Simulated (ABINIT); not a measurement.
# GaS (P6_3/mmc): G0W0 in ABINIT against the bands in the screening

How does the gap of GaS (P6_3/mmc) converge in the bands in the screening?

Calculated with ABINIT 10.8.3; PBE and many-body steps on it, plane waves.

### 1. Set-up

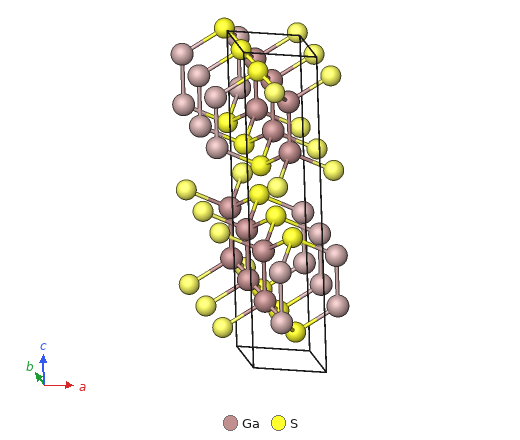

Start, viewed slightly off an axis; gallium pink, sulfur yellow. 1×3×1 cells are drawn. Some periodic images of atoms are drawn too.

Structure file:

```cif
data_structure
_symmetry_space_group_name_H-M 'P 1'
_symmetry_Int_Tables_number 1
_cell_length_a 3.5850
_cell_length_b 3.5850
_cell_length_c 15.5000
_cell_angle_alpha 90.000
_cell_angle_beta 90.000
_cell_angle_gamma 120.000
_cell_volume 172.52
loop_
_atom_site_label
_atom_site_type_symbol
_atom_site_fract_x
_atom_site_fract_y
_atom_site_fract_z
_atom_site_occupancy
Ga1 Ga 0.33333 0.66667 0.17000 1
Ga2 Ga 0.66667 0.33333 0.67000 1
Ga3 Ga 0.33333 0.66667 0.33000 1
Ga4 Ga 0.66667 0.33333 0.83000 1
S5 S 0.33333 0.66667 0.60000 1
S6 S 0.66667 0.33333 0.10000 1
S7 S 0.33333 0.66667 0.90000 1
S8 S 0.66667 0.33333 0.40000 1
```

The cell and positions come from the Crystallography Open Database and are kept as given unless a step says otherwise.

### 2. Screening, 3×3×1 mesh, 46 bands, screening to 106.1 eV

This step: ABINIT 10.8.3; RPA screening on PBE, plane waves, norm-conserving pseudopotentials.

The RPA dielectric matrix is built and inverted for each q.

run.abi

```
acell 3*1.0 Angstrom
rprim 
  3.585000000019 -0.000000000004 0.000000000000
  -1.792500000006 3.104701072586 0.000000000000
  0.000000000000 0.000000000000 15.500000000000
ntypat 2
znucl 31 16
natom 8
typat 1 1 1 1 2 2 2 2
xred 
  0.333333333333 0.666666666667 0.170000000000
  0.666666666667 0.333333333333 0.670000000000
  0.333333333333 0.666666666667 0.330000000000
  0.666666666667 0.333333333333 0.830000000000
  0.333333333333 0.666666666667 0.600000000000
  0.666666666667 0.333333333333 0.100000000000
  0.333333333333 0.666666666667 0.900000000000
  0.666666666667 0.333333333333 0.400000000000
pp_dirpath "pseudos"
pseudos "Ga.upf, S.upf"
ecut 36
ngkpt 3 3 1
nshiftk 1
shiftk 0 0 0
kptopt 1
chksymbreak 0
istwfk *1
occopt 1
irdwfk 1
optdriver 3
nband 46
ecuteps 3.9
inclvkb 2
awtr 1
symchi 1
indata_prefix "in"
outdata_prefix "out"
tmpdata_prefix "tmp"
```

On the command line:

```console
$ OMP_NUM_THREADS=1 mpirun -n 8 abinit run.abi > log
```

Output:

```text
.Version 10.8.3 of ABINIT. v10.8.2 released Aug 2026.

 Symmetries : space group P6_3/m m c (#194); Bravais hP (primitive hexag.)
[... echo of the input left out ...]
== DATASET  1 ==================================================================
-   mpi_nproc: 8, omp_nthreads: 1 (-1 if OMP is not activated)

--- !DatasetInfo
iteration_state: {dtset: 1, }
dimensions: {natom: 8, nkpt: 3, mband: 46, nsppol: 1, nspinor: 1, nspden: 1, mpw: 12039, }
cutoff_energies: {ecut:  36.0, pawecutdg:  -1.0, }
electrons: {nelect:   7.60000000E+01, charge:   0.00000000E+00, occopt:   1.00000000E+00, tsmear:   1.00000000E-02, }

 SCREENING: Calculation of the susceptibility and dielectric matrices

 Based on a program developped by R.W. Godby, V. Olevano, G. Onida, and L. Reining.
 Incorporated in ABINIT by V. Olevano, G.-M. Rignanese, and M. Torrent.
.Using double precision arithmetic ; gwpc =  8

[... cell and pseudopotentials left out ...]
--------------------------------------------------------------------------------

 ==== K-mesh for the wavefunctions ====
 Number of points in the irreducible wedge :     3
[... list of points left out ...]
 Together with 24 symmetry operations and time-reversal symmetry
 yields     9 points in the full Brillouin Zone.

 ==== Q-mesh for the screening function ====
 Number of points in the irreducible wedge :     3
[... list of points left out ...]
 Together with 24 symmetry operations and time-reversal symmetry
 yields     9 points in the full Brillouin Zone.

 setmesh: FFT mesh size selected  =    24x   24x  108
          total number of points  =        62208

 vcoul_init : cutoff-mode = AUXILIARY_FUNCTION
 q-points for optical limit:   1
     1)      0.000010    0.000020    0.000030

- screening: taking advantage of time-reversal symmetry
- Maximum band index for partially occupied states nbvw = 38
- Remaining bands to be divided among processors   nbcw = 8
- Number of bands treated by each node ~1

 Number of electrons calculated from density =   76.0000; Expected =   76.0000
 average of density, n =  0.065279
 r_s =    1.5407
 omega_plasma =   24.6458 [eV]

 calculating chi0 at frequencies [eV] :
  1    0.000000E+00    0.000000E+00
  2    0.000000E+00    2.464585E+01

--------------------------------------------------------------------------------
  q-point number  1        q = ( 0.000000, 0.000000, 0.000000) [r.l.u.]
--------------------------------------------------------------------------------
[... chi0 elements left out ...]
 For q-point:  0.000010 0.000020 0.000030
  dielectric constant =   9.0574
  dielectric constant without local fields =  10.0687

  Average fulfillment of the sum rule on Im[epsilon] for q-point    1 :     15.76  [%]
[... wings left out ...]
  q-point number  2        q = ( 0.333333, 0.000000, 0.000000) [r.l.u.]
--------------------------------------------------------------------------------
[... chi0 elements left out ...]
  Average fulfillment of the sum rule on Im[epsilon] for q-point    2 :     10.04  [%]

 [... 1 further q-points ...]
```

Run time: 13 s. Hardware: 8 MPI ranks of AMD EPYC 7R43, shared host; peak memory 2.1 GiB.

Numbers from this step:

```
ε∞ with local fields, on this mesh, along the program's q direction : 9.057
the same without local fields                                       : 10.07
plasma frequency                                                    : 24.65 eV
plane waves in the screening matrix                                 : 393
```

Local fields lower ε∞ by 10 %. On a Γ-centred mesh this coarse the value itself is usually too large, while a short band sum pulls it down.

### 3. 46 bands

This step: G0W0 on PBE, plane waves, norm-conserving pseudopotentials.

run.abi: that of step 2 with these lines changed.

```diff
@@ -29,8 +29,15 @@
 irdwfk 1
-optdriver 3
-nband 46
+optdriver 4
+nband 137
+gwcalctyp 0
+ecutsigx 36
+symsigma 1
+nkptgw 1
+kptgw 
+  0.0000000000 0.0000000000 0.0000000000
+bdgw 
+  36 40
 ecuteps 3.9
-inclvkb 2
-awtr 1
-symchi 1
+irdscr 1
+ppmodel 1
 indata_prefix "in"
```

Output:

```text
.Version 10.8.3 of ABINIT. v10.8.2 released Aug 2026.

 Symmetries : space group P6_3/m m c (#194); Bravais hP (primitive hexag.)
[... echo of the input left out ...]
== DATASET  1 ==================================================================
-   mpi_nproc: 8, omp_nthreads: 1 (-1 if OMP is not activated)

--- !DatasetInfo
iteration_state: {dtset: 1, }
dimensions: {natom: 8, nkpt: 3, mband: 137, nsppol: 1, nspinor: 1, nspden: 1, mpw: 12039, }
cutoff_energies: {ecut:  36.0, pawecutdg:  -1.0, }
electrons: {nelect:   7.60000000E+01, charge:   0.00000000E+00, occopt:   1.00000000E+00, tsmear:   1.00000000E-02, }

 SIGMA: Calculation of the GW corrections

 Based on a program developped by R.W. Godby, V. Olevano, G. Onida, and L. Reining.
 Incorporated in ABINIT by V. Olevano, G.-M. Rignanese, and M. Torrent.
.Using double precision arithmetic ; gwpc =  8

[... cell and pseudopotentials left out ...]
--------------------------------------------------------------------------------

 ==== K-mesh for the wavefunctions ====
 Number of points in the irreducible wedge :     3
[... list of points left out ...]
 Together with 24 symmetry operations and time-reversal symmetry
 yields     9 points in the full Brillouin Zone.

 ==== Q-mesh for screening function ====
 Number of points in the irreducible wedge :     3
[... list of points left out ...]
 Together with 24 symmetry operations and time-reversal symmetry
 yields     9 points in the full Brillouin Zone.

 vcoul_init : cutoff-mode = AUXILIARY_FUNCTION
 q-points for optical limit:   1
     1)      0.000010    0.000020    0.000030
 setmesh: FFT mesh size selected  =    32x   32x  160
          total number of points  =       163840

 Number of electrons calculated from density =   76.0000; Expected =   76.0000
 average of density, n =  0.065279
 r_s =    1.5407
 omega_plasma =   24.6458 [eV]

 === KS Band Gaps ===
  >>>> For spin  1
   Minimum direct gap =   1.6510 [eV], located at k-point      :   0.0000  0.0000  0.0000
   Fundamental gap    =   1.6510 [eV], Top of valence bands at :   0.0000  0.0000  0.0000
                                       Bottom of conduction at :   0.0000  0.0000  0.0000
 SIGMA fundamental parameters:
 PLASMON POLE MODEL  1
 number of plane-waves for SigmaX                12001
 number of plane-waves for SigmaC and W            393
 number of plane-waves for wavefunctions         12001
 number of bands                                   137
 number of independent spin polarizations            1
 number of spinorial components                      1
 number of k-points in IBZ                           3
 number of q-points in IBZ                           3
 number of symmetry operations                      24
 number of k-points in BZ                            9
 number of q-points in BZ                            9
 number of frequencies for dSigma/dE                 9
 frequency step for dSigma/dE [eV]                0.25
 number of omega for Sigma on real axis              0
 max omega for Sigma on real axis  [eV]           0.00
 zcut for avoiding poles [eV]                     0.10

 EPSILON^-1 parameters (SCR file):
 dimension of the eps^-1 matrix on file            393
 dimension of the eps^-1 matrix used               393
 number of plane-waves for wavefunctions         12001
 number of bands                                    46
 number of q-points in IBZ                           3
 number of frequencies                               2
 number of real frequencies                          1
 number of imag frequencies                          1

 matrix elements of self-energy operator (all in [eV])

 Perturbative Calculation

--- !SelfEnergy_ee
iteration_state: {dtset: 1, }
kpoint     : [   0.000,    0.000,    0.000, ]
spin       : 1
KS_gap     :    1.651
QP_gap     :    3.193
Delta_QP_KS:    1.542
data: !SigmaeeData |
     Band     E0 <VxcDFT>   SigX SigC(E0)      Z dSigC/dE  Sig(E)    E-E0       E
       36   2.292 -13.993 -17.169   2.778   0.769  -0.301 -14.299  -0.306   1.986
       37   2.292 -13.993 -17.169   2.778   0.769  -0.301 -14.299  -0.306   1.986
       38   3.710 -13.127 -15.447   2.082   0.778  -0.286 -13.312  -0.185   3.525
       39   5.361 -12.227  -7.850  -2.669   0.795  -0.258 -10.869   1.357   6.718
       40   6.061 -12.630  -8.049  -2.764   0.786  -0.272 -11.202   1.428   7.490

== END DATASET(S) ==============================================================
================================================================================

 -outvars: echo values of variables after computation  --------
           etotal      0.0000000000E+00
            nband         137
             nkpt           3
          spgroup         194
 [... the other variables as echoed above ...]

 Calculation completed.
```

It took 13 s on 8 MPI ranks; peak memory 1.9 GiB; 1.7 min of CPU time.

Numbers from this step:

```
G0W0 gap on the points computed              : 3.193 eV
starting gap on the mesh                     : 1.651 eV
k of the valence top                         : 0, 0, 0
k of the conduction bottom                   : 0, 0, 0
Z at the valence top                         : 0.778
Z at the conduction bottom                   : 0.795
least direct G0W0 gap on the computed points : 3.193 eV
```

### 4. Screening, 3×3×1 mesh, 60 bands, screening to 106.1 eV

This step: RPA screening on PBE, plane waves, norm-conserving pseudopotentials.

run.abi: that of step 3 with these lines changed.

```diff
@@ -29,15 +29,8 @@
 irdwfk 1
-optdriver 4
-nband 137
-gwcalctyp 0
-ecutsigx 36
-symsigma 1
-nkptgw 1
-kptgw 
-  0.0000000000 0.0000000000 0.0000000000
-bdgw 
-  36 40
+optdriver 3
+nband 60
 ecuteps 3.9
-irdscr 1
-ppmodel 1
+inclvkb 2
+awtr 1
+symchi 1
 indata_prefix "in"
```

Output:

```text
.Version 10.8.3 of ABINIT. v10.8.2 released Aug 2026.

 Symmetries : space group P6_3/m m c (#194); Bravais hP (primitive hexag.)
[... echo of the input left out ...]
== DATASET  1 ==================================================================
-   mpi_nproc: 8, omp_nthreads: 1 (-1 if OMP is not activated)

--- !DatasetInfo
iteration_state: {dtset: 1, }
dimensions: {natom: 8, nkpt: 3, mband: 60, nsppol: 1, nspinor: 1, nspden: 1, mpw: 12039, }
cutoff_energies: {ecut:  36.0, pawecutdg:  -1.0, }
electrons: {nelect:   7.60000000E+01, charge:   0.00000000E+00, occopt:   1.00000000E+00, tsmear:   1.00000000E-02, }

 SCREENING: Calculation of the susceptibility and dielectric matrices

 Based on a program developped by R.W. Godby, V. Olevano, G. Onida, and L. Reining.
 Incorporated in ABINIT by V. Olevano, G.-M. Rignanese, and M. Torrent.
.Using double precision arithmetic ; gwpc =  8

[... cell and pseudopotentials left out ...]
--------------------------------------------------------------------------------

 ==== K-mesh for the wavefunctions ====
 Number of points in the irreducible wedge :     3
[... list of points left out ...]
 Together with 24 symmetry operations and time-reversal symmetry
 yields     9 points in the full Brillouin Zone.

 ==== Q-mesh for the screening function ====
 Number of points in the irreducible wedge :     3
[... list of points left out ...]
 Together with 24 symmetry operations and time-reversal symmetry
 yields     9 points in the full Brillouin Zone.

 setmesh: FFT mesh size selected  =    24x   24x  108
          total number of points  =        62208

 vcoul_init : cutoff-mode = AUXILIARY_FUNCTION
 q-points for optical limit:   1
     1)      0.000010    0.000020    0.000030

- screening: taking advantage of time-reversal symmetry
- Maximum band index for partially occupied states nbvw = 38
- Remaining bands to be divided among processors   nbcw = 22
- Number of bands treated by each node ~2

 Number of electrons calculated from density =   76.0000; Expected =   76.0000
 average of density, n =  0.065279
 r_s =    1.5407
 omega_plasma =   24.6458 [eV]

 calculating chi0 at frequencies [eV] :
  1    0.000000E+00    0.000000E+00
  2    0.000000E+00    2.464585E+01

--------------------------------------------------------------------------------
  q-point number  1        q = ( 0.000000, 0.000000, 0.000000) [r.l.u.]
--------------------------------------------------------------------------------
[... chi0 elements left out ...]
 For q-point:  0.000010 0.000020 0.000030
  dielectric constant =   9.5290
  dielectric constant without local fields =  10.9175

  Average fulfillment of the sum rule on Im[epsilon] for q-point    1 :     29.67  [%]
[... wings left out ...]
  q-point number  2        q = ( 0.333333, 0.000000, 0.000000) [r.l.u.]
--------------------------------------------------------------------------------
[... chi0 elements left out ...]
  Average fulfillment of the sum rule on Im[epsilon] for q-point    2 :     22.30  [%]

 [... 1 further q-points ...]
```

Elapsed: 19 s, on 8 MPI ranks; peak memory 2.4 GiB; 2.5 min of CPU time.

Numbers from this step:

```yaml
eps_infinity_with_local_fields_on_this_mesh_along_the_program_s_q_direction: 9.529
the_same_without_local_fields: 10.92
plasma_frequency: 24.65 eV
plane_waves_in_the_screening_matrix: 393
```

### 5. 60 bands

The self-energy is evaluated for the states that the input lists, and the levels follow from it, in one-shot runs by the linearised quasiparticle equation.

This step: G0W0 on PBE, plane waves, norm-conserving pseudopotentials.

run.abi: that of step 4 with these lines changed.

```diff
@@ -29,8 +29,15 @@
 irdwfk 1
-optdriver 3
-nband 60
+optdriver 4
+nband 137
+gwcalctyp 0
+ecutsigx 36
+symsigma 1
+nkptgw 1
+kptgw 
+  0.0000000000 0.0000000000 0.0000000000
+bdgw 
+  36 40
 ecuteps 3.9
-inclvkb 2
-awtr 1
-symchi 1
+irdscr 1
+ppmodel 1
 indata_prefix "in"
```

Output:

```text
.Version 10.8.3 of ABINIT. v10.8.2 released Aug 2026.

 Symmetries : space group P6_3/m m c (#194); Bravais hP (primitive hexag.)
[... echo of the input left out ...]
== DATASET  1 ==================================================================
-   mpi_nproc: 8, omp_nthreads: 1 (-1 if OMP is not activated)

--- !DatasetInfo
iteration_state: {dtset: 1, }
dimensions: {natom: 8, nkpt: 3, mband: 137, nsppol: 1, nspinor: 1, nspden: 1, mpw: 12039, }
cutoff_energies: {ecut:  36.0, pawecutdg:  -1.0, }
electrons: {nelect:   7.60000000E+01, charge:   0.00000000E+00, occopt:   1.00000000E+00, tsmear:   1.00000000E-02, }

 SIGMA: Calculation of the GW corrections

 Based on a program developped by R.W. Godby, V. Olevano, G. Onida, and L. Reining.
 Incorporated in ABINIT by V. Olevano, G.-M. Rignanese, and M. Torrent.
.Using double precision arithmetic ; gwpc =  8

[... cell and pseudopotentials left out ...]
--------------------------------------------------------------------------------

 ==== K-mesh for the wavefunctions ====
 Number of points in the irreducible wedge :     3
[... list of points left out ...]
 Together with 24 symmetry operations and time-reversal symmetry
 yields     9 points in the full Brillouin Zone.

 ==== Q-mesh for screening function ====
 Number of points in the irreducible wedge :     3
[... list of points left out ...]
 Together with 24 symmetry operations and time-reversal symmetry
 yields     9 points in the full Brillouin Zone.

 vcoul_init : cutoff-mode = AUXILIARY_FUNCTION
 q-points for optical limit:   1
     1)      0.000010    0.000020    0.000030
 setmesh: FFT mesh size selected  =    32x   32x  160
          total number of points  =       163840

 Number of electrons calculated from density =   76.0000; Expected =   76.0000
[...]
number of q-points in IBZ                           3
 number of symmetry operations                      24
 number of k-points in BZ                            9
 number of q-points in BZ                            9
 number of frequencies for dSigma/dE                 9
 frequency step for dSigma/dE [eV]                0.25
 number of omega for Sigma on real axis              0
 max omega for Sigma on real axis  [eV]           0.00
 zcut for avoiding poles [eV]                     0.10

 EPSILON^-1 parameters (SCR file):
 dimension of the eps^-1 matrix on file            393
 dimension of the eps^-1 matrix used               393
 number of plane-waves for wavefunctions         12001
 number of bands                                    60
 number of q-points in IBZ                           3
 number of frequencies                               2
 number of real frequencies                          1
 number of imag frequencies                          1

 matrix elements of self-energy operator (all in [eV])

 Perturbative Calculation

--- !SelfEnergy_ee
iteration_state: {dtset: 1, }
kpoint     : [   0.000,    0.000,    0.000, ]
spin       : 1
KS_gap     :    1.651
QP_gap     :    2.740
Delta_QP_KS:    1.089
data: !SigmaeeData |
     Band     E0 <VxcDFT>   SigX SigC(E0)      Z dSigC/dE  Sig(E)    E-E0       E
       36   2.292 -13.993 -17.169   2.930   0.771  -0.297 -14.183  -0.190   2.102
       37   2.292 -13.993 -17.169   2.930   0.771  -0.297 -14.183  -0.190   2.102
       38   3.710 -13.127 -15.447   2.119   0.779  -0.284 -13.284  -0.157   3.553
       39   5.361 -12.227  -7.850  -3.203   0.794  -0.259 -11.294   0.932   6.293
       40   6.061 -12.630  -8.049  -3.270   0.788  -0.269 -11.597   1.033   7.094

== END DATASET(S) ==============================================================
================================================================================

 -outvars: echo values of variables after computation  --------
           etotal      0.0000000000E+00
            nband         137
             nkpt           3
          spgroup         194
 [... the other variables as echoed above ...]

 Calculation completed.
```

Wall time 12 s (8 MPI ranks); peak memory 1.9 GiB.

This step gave:

```
G0W0 gap on the points computed              : 2.74 eV
starting gap on the mesh                     : 1.651 eV
k of the valence top                         : 0, 0, 0
k of the conduction bottom                   : 0, 0, 0
Z at the valence top                         : 0.779
Z at the conduction bottom                   : 0.794
least direct G0W0 gap on the computed points : 2.74 eV
```

The gap on the mesh goes from 1.65 eV to 2.74 eV, a correction of +1.09 eV.

(Part 1 of 2 ends here.)

[Paths, hosts, dates, memory and timing lines, banners, echoed tables and standing remarks are left out of the program output.]

[Logs are printed without paths, hosts, clocks, repeated set-up lines and the standing remarks that a program may print on its own settings, such as how far it seeks lower states.]

[Runs of the session that timed out or met a known fault of the program may be left out.]

[Hosts, paths, dates, database ids (printed as entryN), source tags and the programs' standing remarks are cut or masked in the printed files.]

[G0W0 gaps are taken among the corrected bands and points alone; a level outside them can change the order at an edge.]

[Where the unnamed code stands beside ABINIT at settings called matched, ABINIT's density can come from a denser mesh and the files from another edition; pairs whose starting gaps differed by over 0.03 eV were left out, so agreement reads better than it is.]
